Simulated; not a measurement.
# How KCl expands on heating

Sylvite (KCl), cubic, space group Fm3̄m (No. 225); a = 6.265 Å. Computed with PBE+D3(BJ) phonons in the quasi-harmonic approximation.

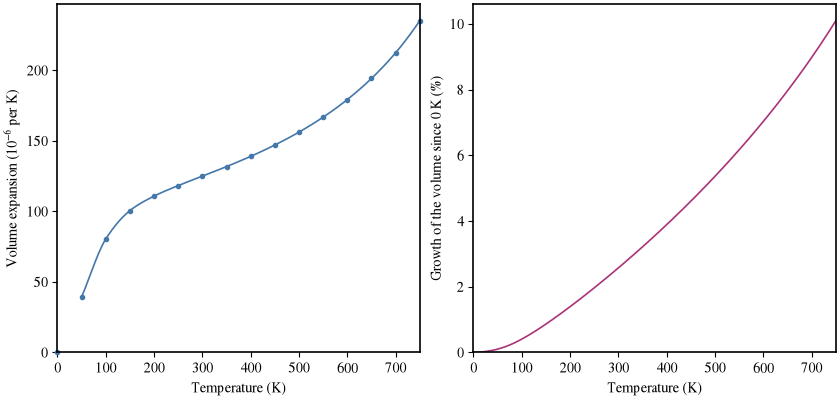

At 300 K the volume grows by 124.9 × 10⁻⁶ per kelvin, which is 41.6 × 10⁻⁶ for a length. From 0 to 750 K the volume grows by 10.09 % in all. The quasi-harmonic approximation behind this lets the phonons depend on the volume and on nothing else, which fails near melting.

Measured cost of this study's runs, whether or not they are used above (unnamed code, PBE+D3(BJ), KCl, 2 atoms, k-mesh 8×8×8), all on 4 threads of Intel Xeon Platinum 8559C (Emerald Rapids), shared host:

| run | cutoff | q-mesh | wall time |
| --- | --- | --- | --- |
| cell relaxation | 420 eV | – | 1.4 s |
| DFPT phonons and thermal expansion | 487.2 eV | 4×4×4 | 7.9 min |
